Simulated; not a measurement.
**Ge₂HF (singlet): relaxing a cheap start**

Where does this start of Ge₂HF (singlet) end when it is relaxed?

Computed with an electronic-structure code, Gaussian basis. Level: RKS PBE0/def2-TZVP.

## (1) The system as given

4 atoms, charge 0, spin multiplicity 1.

Atoms are counted from 1 here; the program's logs count them from 0.

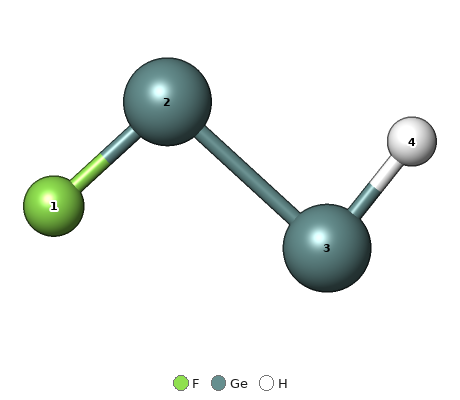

Start geometry, drawn with fluorine green, germanium teal, hydrogen white; atoms are numbered from 1 in the order of the file.

The start was built by rule and, where that kept it together, relaxed with GFN2-xTB. Sticks and bond lists go by distance. No spin-orbit coupling is included. 

## (2) Relaxation

The input, in.yaml:

```yaml
crystal:
  periodic: [false, false, false]
  atoms:
    - {symbol: F, position_ang: [-1.977486, -0.673707, -0.007547]}
    - {symbol: Ge, position_ang: [-0.842937, 0.788720, 0.012680]}
    - {symbol: Ge, position_ang: [1.330720, -0.623740, -0.010836]}
    - {symbol: H, position_ang: [2.119700, 0.808826, 0.009371]}
basis:
  gaussian: {orbitals: def2-TZVP}
hamiltonian: {xc: pbe0}
relax: {f_tol: 0.004, max_steps: 80}
```

Command:

```sh
> dft run in.yaml --threads 1 --pin off --events-out ev --progress --plain --max-ram 2176MiB
```

Standard output:

```text
Functional definition: PBE0
  name "PBE0"
  cite "Adamo & Barone, J. Chem. Phys. 110, 6158 (1999) doi:10.1063/1.478522"
  cite "Perdew, Burke & Ernzerhof, Phys. Rev. Lett. 77, 3865 (1996) doi:10.1103/PhysRevLett.77.3865"
  parent pbe
  parameter a = 0.25
  parameter kappa = 0.804
  parameter beta = 0.06672455060314922
  exchange = (1 - a)*pbe_x(kappa = kappa, mu = beta*pi^2/3) + a*exact_x
  correlation = pbe_c(beta = beta)
1002 factors; their error is unknown
mean field evaluation 1: about -115749.7117 eV, gradient 4.1e1 eV
mean field evaluation 2: about -115728.0733 eV, gradient 1.2e2 eV
mean field evaluation 4: about -115752.2659 eV, gradient 4.7e0 eV
mean field evaluation 8: about -115752.8523 eV, gradient 1.7e-1 eV
mean field evaluation 16: about -115752.8523 eV, gradient 6.0e-5 eV
mean field -115752.85229799 eV, -4253.8388618497 hartree, gradient 1.7e-5 eV, S^2 0.000000; 1 other end points of the search recorded, 0 dependent functions left out
the calculation of the forces begins
reference -115752.85231950 eV, -4253.8388626404 hartree; 37, 37 occupied and 96, 96 virtual orbitals, 1002 factors
relax step   1: F+E_penalty+E_count = -115752.85229799 eV  Δ(F+E_penalty+E_count) = +0.000e0 eV  max|allowed force component| = 1.331e0 eV/Å  Δτ_max = 0.0000 Å  (44 SCF iters, accepted)
these checks for a lower state are left out or cut short: starts, cluster_reference, orbital_swaps, neighbouring_geometries, increment
1002 factors; their error is unknown
mean field evaluation 32: about -115752.9212 eV, gradient 1.7e-5 eV
mean field -115752.92119232 eV, -4253.8413936699 hartree, gradient 1.7e-5 eV, S^2 0.000000; 0 other end points of the search recorded, 0 dependent functions left out
the calculation of the forces begins
reference -115752.92121389 eV, -4253.8413944623 hartree; 37, 37 occupied and 96, 96 virtual orbitals, 1002 factors
relax step   2: F+E_penalty+E_count = -115752.92119232 eV  Δ(F+E_penalty+E_count) = -6.889e-2 eV  max|allowed force component| = 8.937e-1 eV/Å  Δτ_max = 0.0913 Å  (34 SCF iters, accepted)
these checks for a lower state are left out or cut short: starts, cluster_reference, orbital_swaps, neighbouring_geometries, increment
1002 factors; their error is unknown
mean field -115752.93290898 eV, -4253.8418242491 hartree, gradient 1.5e-5 eV, S^2 0.000000; 0 other end points of the search recorded, 0 dependent functions left out
the calculation of the forces begins
reference -115752.93293077 eV, -4253.8418250500 hartree; 37, 37 occupied and 96, 96 virtual orbitals, 1002 factors
relax step   3: F+E_penalty+E_count = -115752.93290898 eV  Δ(F+E_penalty+E_count) = -1.172e-2 eV  max|allowed force component| = 2.242e-1 eV/Å  Δτ_max = 0.0567 Å  (34 SCF iters, accepted)
these checks for a lower state are left out or cut short: starts, cluster_reference, orbital_swaps, neighbouring_geometries, increment
1002 factors; their error is unknown
mean field -115752.94069384 eV, -4253.8421103373 hartree, gradient 1.4e-5 eV, S^2 0.000000; 0 other end points of the search recorded, 0 dependent functions left out
the calculation of the forces begins
reference -115752.94071525 eV, -4253.8421111244 hartree; 37, 37 occupied and 96, 96 virtual orbitals, 1002 factors
relax step   4: F+E_penalty+E_count = -115752.94069384 eV  Δ(F+E_penalty+E_count) = -7.785e-3 eV  max|allowed force component| = 2.005e-1 eV/Å  Δτ_max = 0.1101 Å  (35 SCF iters, accepted)
these checks for a lower state are left out or cut short: starts, cluster_reference, orbital_swaps, neighbouring_geometries, increment
1002 factors; their error is unknown
mean field -115752.94601256 eV, -4253.8423057967 hartree, gradient 1.1e-5 eV, S^2 0.000000; 0 other end points of the search recorded, 0 dependent functions left out
the calculation of the forces begins
reference -115752.94603402 eV, -4253.8423065854 hartree; 37, 37 occupied and 96, 96 virtual orbitals, 1002 factors
relax step   5: F+E_penalty+E_count = -115752.94601256 eV  Δ(F+E_penalty+E_count) = -5.319e-3 eV  max|allowed force component| = 1.912e-2 eV/Å  Δτ_max = 0.0392 Å  (34 SCF iters, accepted)
these checks for a lower state are left out or cut short: starts, cluster_reference, orbital_swaps, neighbouring_geometries, increment
1002 factors; their error is unknown
mean field evaluation 64: about -115752.9462 eV, gradient 7.3e-6 eV
mean field -115752.94619033 eV, -4253.8423123298 hartree, gradient 7.3e-6 eV, S^2 0.000000; 0 other end points of the search recorded, 0 dependent functions left out
the calculation of the forces begins
reference -115752.94621181 eV, -4253.8423131190 hartree; 37, 37 occupied and 96, 96 virtual orbitals, 1002 factors
relax step   6: F+E_penalty+E_count = -115752.94619033 eV  Δ(F+E_penalty+E_count) = -1.778e-4 eV  max|allowed force component| = 8.930e-3 eV/Å  Δτ_max = 0.0070 Å  (35 SCF iters, accepted)
these checks for a lower state are left out or cut short: starts, cluster_reference, orbital_swaps, neighbouring_geometries, increment
1002 factors; their error is unknown
mean field -115752.94618737 eV, -4253.8423122210 hartree, gradient 7.3e-6 eV, S^2 0.000000; 0 other end points of the search recorded, 0 dependent functions left out
the calculation of the forces begins
reference -115752.94620886 eV, -4253.8423130107 hartree; 37, 37 occupied and 96, 96 virtual orbitals, 1002 factors
relax step   7: F+E_penalty+E_count = -115752.94618737 eV  Δ(F+E_penalty+E_count) = +2.960e-6 eV  max|allowed force component| = 1.701e-2 eV/Å  Δτ_max = 0.0066 Å  (35 SCF iters, rejected (line search))
these checks for a lower state are left out or cut short: starts, cluster_reference, orbital_swaps, neighbouring_geometries, increment
1002 factors; their error is unknown
mean field -115752.94621320 eV, -4253.8423131701 hartree, gradient 7.3e-6 eV, S^2 0.000000; 0 other end points of the search recorded, 0 dependent functions left out
the calculation of the forces begins
reference -115752.94623468 eV, -4253.8423139595 hartree; 37, 37 occupied and 96, 96 virtual orbitals, 1002 factors
relax step   8: F+E_penalty+E_count = -115752.94621320 eV  Δ(F+E_penalty+E_count) = -2.286e-5 eV  max|allowed force component| = 3.310e-4 eV/Å  Δτ_max = 0.0033 Å  (35 SCF iters, accepted)
1002 factors; their error is unknown
mean field evaluation 96: about -115752.9462 eV, gradient 2.0e-4 eV
mean field -115752.94621320 eV, -4253.8423131701 hartree, gradient 9.2e-6 eV, S^2 0.000000; 2 other end points of the search recorded, 0 dependent functions left out
the calculation of the forces begins
reference -115752.94623468 eV, -4253.8423139595 hartree; 37, 37 occupied and 96, 96 virtual orbitals, 1002 factors
Total energy: -115752.94623468 eV, -4253.8423139595 hartree
Atom 0 at    -1.956315    -0.655577    -0.007305 Å, force    -0.000121     0.000203     0.000003 eV/Å
Atom 1 at    -0.929157     0.783063     0.012701 Å, force     0.000205    -0.000188    -0.000003 eV/Å
Atom 2 at     1.357333    -0.607605    -0.010630 Å, force     0.000247    -0.000109    -0.000002 eV/Å
Atom 3 at     2.158137     0.780218     0.008902 Å, force    -0.000331     0.000094     0.000002 eV/Å
Dipole moment:     0.203134     0.260909     0.003608 e Å
```

Wall time 48 s (1 thread of Arm Neoverse V2, shared host); peak memory 0.3 GiB.

The steps of the relaxation:

| step | energy from step 1 (eV) | largest force component (eV/Å) |
| --- | --- | --- |
| 1 | 0.0000 | 1.3312 |
| 2 | -0.0689 | 0.8937 |
| 3 | -0.0806 | 0.2242 |
| 4 | -0.0884 | 0.2005 |
| 5 | -0.0937 | 0.0191 |
| 6 | -0.0939 | 0.0089 |
| 7 | -0.0939 | 0.0170 |
| 8 | -0.0939 | 0.0003 |

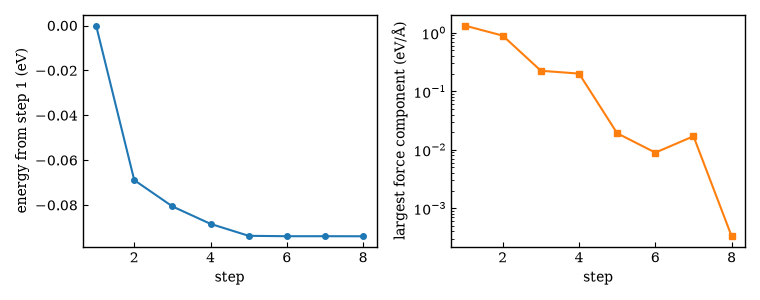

Energy and force, step by step.

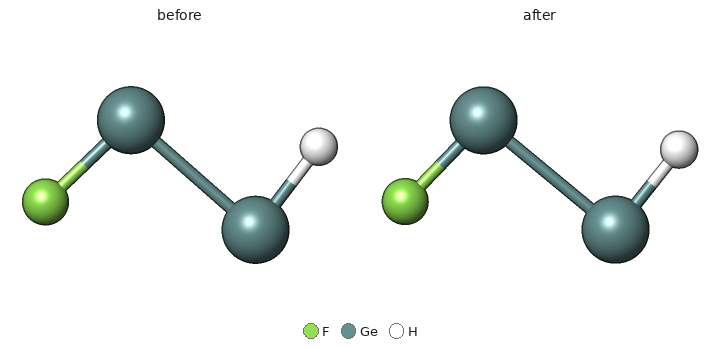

Before and after, at one scale.

Bonds that changed most:

| bond | before (Å) | after (Å) | change (Å) |
| --- | --- | --- | --- |
| Ge2–Ge3 | 2.592 | 2.676 | +0.084 |
| F1–Ge2 | 1.851 | 1.768 | -0.083 |
| Ge3–H4 | 1.636 | 1.602 | -0.033 |

Mulliken charges at the end point, from the report:

| atom | value (e) |
| --- | --- |
| F1 | -0.37 |
| Ge2 | 0.39 |
| Ge3 | 0.00 |
| H4 | -0.02 |

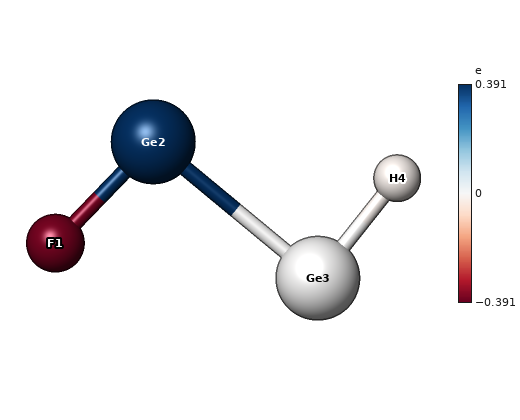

Mulliken charges at the end point, from the report, as colours on the atoms.

At the end: Bond lengths: F1–Ge2 1.768 Å, Ge2–Ge3 2.676 Å, Ge3–H4 1.602 Å. Angles: F1–Ge2–Ge3 94.2°, Ge2–Ge3–H4 88.7°.

## (3) Results

| quantity | value |
| --- | --- |
| steps | 8 |
| energy gained | 0.094 eV |
| shift from the start (rms) | 0.054 Å |
| total energy | -115752.9462 eV |
| dipole moment | 1.59 D |

What this shows: The bonds of the start are those of the end. Ge2–Ge3 went from 2.592 to 2.676 Å. No vibrations were run, so this is a stationary point, not a proven minimum, and this spin need not be the ground state's.
